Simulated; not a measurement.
# Magnetic state of EuAl4 from several starts

Aim: find out whether EuAl4 carries moments, and which collinear order costs least.

Method: PBEsol with U = 6 eV on Eu f; plane-wave spin-polarised DFT, collinear, default PAW files, self-consistent single point.

**Measured values to reproduce.**

“Charge density wave behavior and order-disorder in the antiferromagnetic metallic series Eu(Ga1-xAlx)4” (2018, arxiv:1804.02076) reports for EuAl4, tetragonal BaAl4-type, by magnetisation isotherms up to 7 T (self-flux grown single crystal, 1.8 K): moment (saturation moment per Eu2+) 7 μB [field-saturated moment, rounded value stated collectively for all compounds except x = 0 …].

Most raw output is cut from this account.

In doubt: couplings from runs with rigid moments are approximate, which bears on exchange couplings and what follows from them.

## 1. Starting point

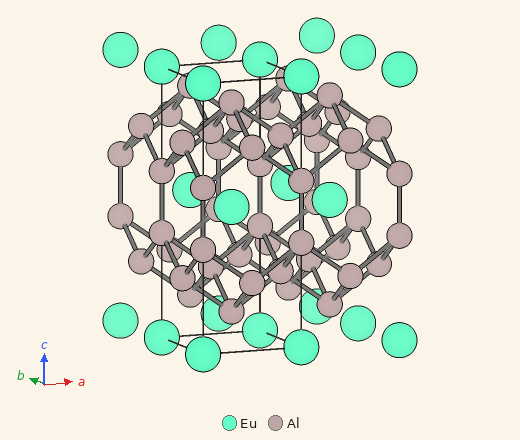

The starting structure, seen slightly off an axis (europium green, aluminium light grey). 2×2×1 cells are drawn. This picture shows the conventional cell, with its axes. Some periodic images of atoms are drawn too.

## 2. Start 1: ferro +

A self-consistent run from these starting moments shows which magnetic state they lead to.

All moments start parallel, the simplest order.

Contents of input.yaml:

```yaml
crystal:
  lattice:
    - [-2.16793605, 2.16793605, 5.59596076]
    - [2.16793605, -2.16793605, 5.59596076]
    - [2.16793605, 2.16793605, -5.59596076]
  atoms:
    - { symbol: Eu, position: [0.0, 0.0, 0.0], spin: 7.0 }
    - { symbol: Al, position: [0.75, 0.25, 0.5] }
    - { symbol: Al, position: [0.25, 0.75, 0.5] }
    - { symbol: Al, position: [0.61421814, 0.61421814, 0.0] }
    - { symbol: Al, position: [0.38578186, 0.38578186, 0.0] }
magnetization:
  spin_polarized: true
kpoints:
  mp_grid: { grid: [14, 14, 14] }
hamiltonian:
  xc: pbesol
  hubbard:
    sites: [{ species: Eu, l: f, u_eff: 6.0 }]
    projectors: ortho-atomic
scf:
  occupations: { method: fermi_dirac, width: 0.1 }
  lower_state_search: "off"
checkpoint:
  write: ground.run
  compress: false
  write_wavefunctions: false
  write_every: 100000
```

Command:

```bash
dft run input.yaml --threads 4 --pin off --max-ram 8192MiB --backend cpu --events-out ev --progress --plain --runs-dir out
```

The job ended after 34 s (4 threads of Arm Neoverse V1, shared host; peak memory 1.3 GiB; 2.1 min of CPU time).

Site moment by atom:

```csv
atom,site moment (μB)
Eu1,6.93
Al2,-0.02
Al3,-0.02
Al4,-0.01
Al5,-0.01
```

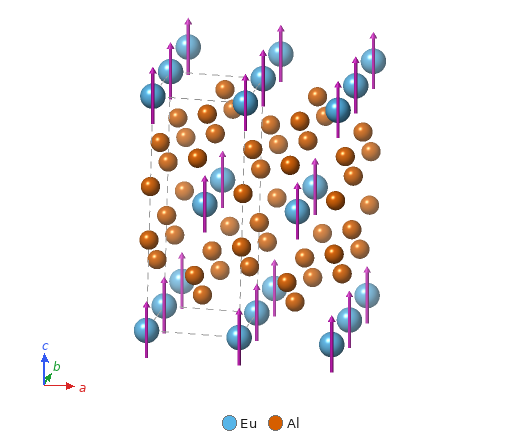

Site moment as arrows, the longest 6.93 μB. Up and down stand for the sign. Arrows give size and sign along the axis of quantisation, drawn up and down the page. 2×2×1 conventional cells are drawn. Some periodic images of atoms are drawn too.

The run ends ferromagnetic, with moments up to 6.93 μB.

## 3. Order 2, typed as antiferro q=(0,0,1/2) +−

Wavevectors q are in fractions of the reciprocal vectors of the first cell as typed.

Now an order with opposed moments, at the same cutoff and smearing.

The cell is doubled to 10 atoms to hold this order.

input.yaml, the sections that differ from step 2:

```yaml
crystal:
  lattice:
    - [-2.16793605, 2.16793605, 5.59596076]
    - [2.16793605, -2.16793605, 5.59596076]
    - [4.3358721, 4.3358721, -11.19192152]
  atoms:
    - { symbol: Eu, position: [0.0, 0.0, 0.0], spin: 7.0 }
    - { symbol: Eu, position: [0.0, 0.0, 0.5], spin: -7.0 }
    - { symbol: Al, position: [0.75, 0.25, 0.25] }
    - { symbol: Al, position: [0.75, 0.25, 0.75] }
    - { symbol: Al, position: [0.25, 0.75, 0.25] }
    - { symbol: Al, position: [0.25, 0.75, 0.75] }
    - { symbol: Al, position: [0.61421814, 0.61421814, 0.0] }
    - { symbol: Al, position: [0.61421814, 0.61421814, 0.5] }
    - { symbol: Al, position: [0.38578186, 0.38578186, 0.0] }
    - { symbol: Al, position: [0.38578186, 0.38578186, 0.5] }
kpoints:
  mp_grid: { grid: [14, 14, 7] }
# magnetization, hamiltonian, scf, checkpoint: as in step 2
```

The job ended after 58 s (4 threads; peak memory 3.5 GiB).

Site moment by atom:

```csv
atom,site moment (μB)
Eu1,6.93
Eu2,-6.93
Al3,0.00
Al4,0.00
Al5,0.00
Al6,0.00
Al7,0.00
Al8,0.00
Al9,0.00
Al10,0.00
```

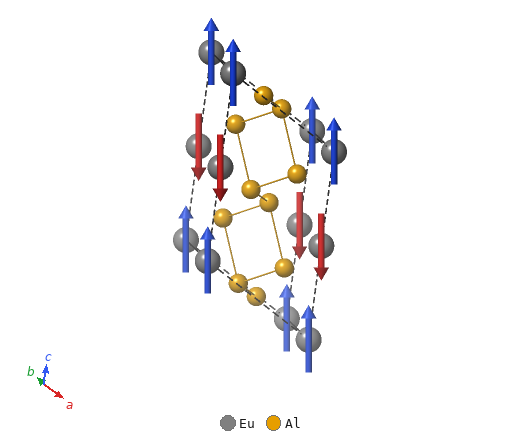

Site moment as arrows, the longest 6.93 μB. Up and down stand for the sign. Arrows give size and sign along the axis of quantisation, drawn up and down the page. The two directions have two colours. Some periodic images of atoms are drawn too.

The run ends antiferromagnetic, with moments up to 6.93 μB, 0.0879 meV an atom above the first run in free energy.

## 4. Start 3: antiferro q=(1/2,1/2,1/2) +−

This order needs a doubled cell of 10 atoms.

This run holds the same structure in another cell (a 6.381 → 12.762 Å, b 6.381 → 11.192 Å, c 12.762 → 4.336 Å, α 140.3 → 90.0°, β 140.3 → 70.1°, γ 57.4 → 28.7°).

input.yaml, the sections that differ from step 3:

```yaml
crystal:
  lattice:
    - [-4.3358721, 4.3358721, 11.19192152]
    - [0.0, 0.0, 11.19192152]
    - [0.0, 4.3358721, 0.0]
  atoms:
    - { symbol: Eu, position: [0.0, 0.0, 0.0], spin: 7.0 }
    - { symbol: Eu, position: [0.5, 0.0, 0.0], spin: -7.0 }
    - { symbol: Al, position: [0.0, 0.25, 0.5] }
    - { symbol: Al, position: [0.5, 0.25, 0.5] }
    - { symbol: Al, position: [0.5, 0.75, 0.5] }
    - { symbol: Al, position: [0.0, 0.75, 0.5] }
    - { symbol: Al, position: [0.0, 0.61421814, 0.0] }
    - { symbol: Al, position: [0.5, 0.61421814, 0.0] }
    - { symbol: Al, position: [0.0, 0.38578186, 0.0] }
    - { symbol: Al, position: [0.5, 0.38578186, 0.0] }
kpoints:
  mp_grid: { grid: [7, 14, 14] }
# magnetization, hamiltonian, scf, checkpoint: as in step 3
```

Elapsed: 47 s, on 4 threads; peak memory 2.5 GiB; 3 min of CPU time.

Site moment by atom:

```csv
atom,site moment (μB)
Eu1,6.93
Eu2,-6.93
Al3,0.00
Al4,0.00
Al5,0.00
Al6,0.00
Al7,0.00
Al8,0.00
Al9,0.00
Al10,0.00
```

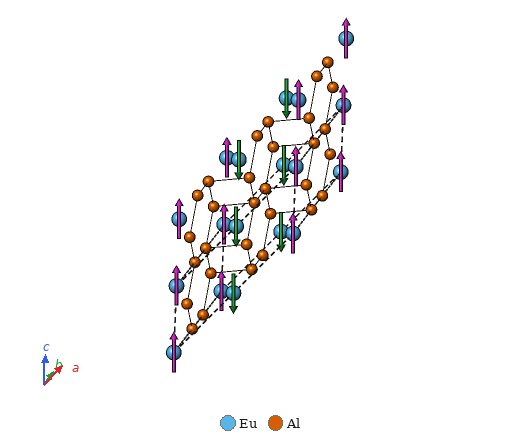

Site moment as arrows, the longest 6.93 μB. Up and down stand for the sign. Arrows give size and sign along the axis of quantisation, drawn up and down the page. The two directions have two colours. 1×1×2 cells are drawn. Some periodic images of atoms are drawn too.

The run ends antiferromagnetic, with moments up to 6.93 μB, 0.274 meV an atom below the first run in free energy.

## 5. Order 4, typed as antiferro q=(0,1/2,0) +−

This order needs a doubled cell of 10 atoms.

This run holds the same structure in another cell (a 12.762 → 6.381 Å, b 11.192 → 12.762 Å, c 4.336 → 6.381 Å, α 90.0 → 140.3°, β 70.1 → 140.3°, γ 28.7 → 57.4°).

input.yaml, the sections that differ from step 4:

```yaml
crystal:
  lattice:
    - [-2.16793605, 2.16793605, 5.59596076]
    - [4.3358721, -4.3358721, 11.19192152]
    - [2.16793605, 2.16793605, -5.59596076]
  atoms:
    - { symbol: Eu, position: [0.0, 0.0, 0.0], spin: 7.0 }
    - { symbol: Eu, position: [0.0, 0.5, 0.0], spin: -7.0 }
    - { symbol: Al, position: [0.75, 0.125, 0.5] }
    - { symbol: Al, position: [0.75, 0.625, 0.5] }
    - { symbol: Al, position: [0.25, 0.375, 0.5] }
    - { symbol: Al, position: [0.25, 0.875, 0.5] }
    - { symbol: Al, position: [0.61421814, 0.30710907, 0.0] }
    - { symbol: Al, position: [0.61421814, 0.80710907, 0.0] }
    - { symbol: Al, position: [0.38578186, 0.19289093, 0.0] }
    - { symbol: Al, position: [0.38578186, 0.69289093, 0.0] }
kpoints:
  mp_grid: { grid: [14, 7, 14] }
# magnetization, hamiltonian, scf, checkpoint: as in step 4
```

Run time: 81 s. Hardware: 4 threads; peak memory 5.2 GiB; 5.4 min of CPU time.

The run ends antiferromagnetic, with moments up to 6.93 μB, 0.507 meV an atom above the first run in free energy.

## 6. Energies of the orders

Lowest of the starts tried; no proof of the ground state. Ranking, by row:

```csv
typed order,final state,order kept,energy over the lowest (meV an atom),energy (meV a magnetic atom),largest moment (μB),net moment (μB a cell),atoms
"antiferro q=(1/2,1/2,1/2) +-",antiferromagnetic,yes,0,0,6.935,0,10
ferro +,ferromagnetic,yes,0.274,1.37,6.929,7.052,5
"antiferro q=(0,0,1/2) +-",antiferromagnetic,yes,0.362,1.81,6.932,0,10
"antiferro q=(0,1/2,0) +-",antiferromagnetic,yes,0.781,3.905,6.928,0,10
```

## 7. Against a Heisenberg model

Couplings from a run on the lowest state (rigid moments), for some of the shells:

```csv
pair,distance (Å),mean J (meV),range within the shell (meV)
Eu–Eu,4.34,0.242,0
Eu–Eu,6.13,0.232,0
Eu–Eu,6.38,0.0590,0
Eu–Eu,8.67,-0.0250,0
Eu–Eu,8.85,0.00507,0
Eu–Eu,9.70,-0.0029,0
```

With E = −Σ J e·e over ordered pairs, summed pair by pair out to 10.77 Å, the orders cost (meV a magnetic atom):

```csv
typed order,self-consistent,from the couplings
"antiferro q=(1/2,1/2,1/2) +-",0.0,0.0
ferro +,1.4,0.8
"antiferro q=(0,0,1/2) +-",1.8,2.3
"antiferro q=(0,1/2,0) +-",3.9,3.2
```

## 8. What came out

| Property | Result |
| --- | --- |
| lowest state found | antiferromagnetic (typed antiferro q=(1/2,1/2,1/2) +−) |
| largest site moment in that state | 6.93 μB |
| net moment a cell in that state | 0 μB |
| next state | ferromagnetic, 1.37 meV a magnetic atom higher |

What this shows: Of the runs that finished, the antiferromagnetic state from the start «antiferro q=(1/2,1/2,1/2) +−» lies lowest, with moments up to 6.93 μB, 1.4 meV a magnetic atom below the next, a ferromagnetic state. The two lowest states lie so close that the mesh, the functional or spin–orbit coupling could swap them. The moments on Eu change by no more than 1 % between the orders, so they keep their size. The couplings rank the orders as the self-consistent runs do; the largest miss is 0.695 meV, on an order at 3.91 meV.

Caveats: Only free energies at a smearing of 0.1 eV are compared; with states at the Fermi level the differences shift at zero width. Only the starts of this study were tried, which is no proof of the ground state: further patterns and wavevectors are not in the ranking. Computed site moments are spin alone, and a bulk measurement is set against the net moment of the parallel state; measured ones hold the orbital part as well. The cell is a computed entry of a database, at its computed volume; whether it is the phase that this substance takes at low temperature was not checked, so the results belong to this structure alone. The program's own search for lower states was off in the run that this rests on. The 4f shell is half filled, so it carries no orbital moment to first order.

Comparison with the measured values:

```
                                     quantity  measured  PBEsol with U = 6 eV on Eu f
moment (net of the parallel state, a Eu) (μB)         7                 7.05 (+0.7 %)
```

Measured values from arxiv:1804.02076 (2018).

How well it matches: The moment is off by +0.7 %. No cell relaxation is part of this session.

[Logs and program files are shortened in this print: banners, set-up blocks, solver, clock and traceback lines can be left out without a mark of their own.]

[Logs are printed without paths, hosts, clocks, repeated set-up lines and the standing remarks that a program may print on its own settings, such as how far it seeks lower states.]

[Hosts, paths, dates, database ids (printed as entryN), source tags and the programs' standing remarks are cut or masked in the printed files.]

[Where a cell is said to come from a database of computed structures, the database is the Materials Project.]
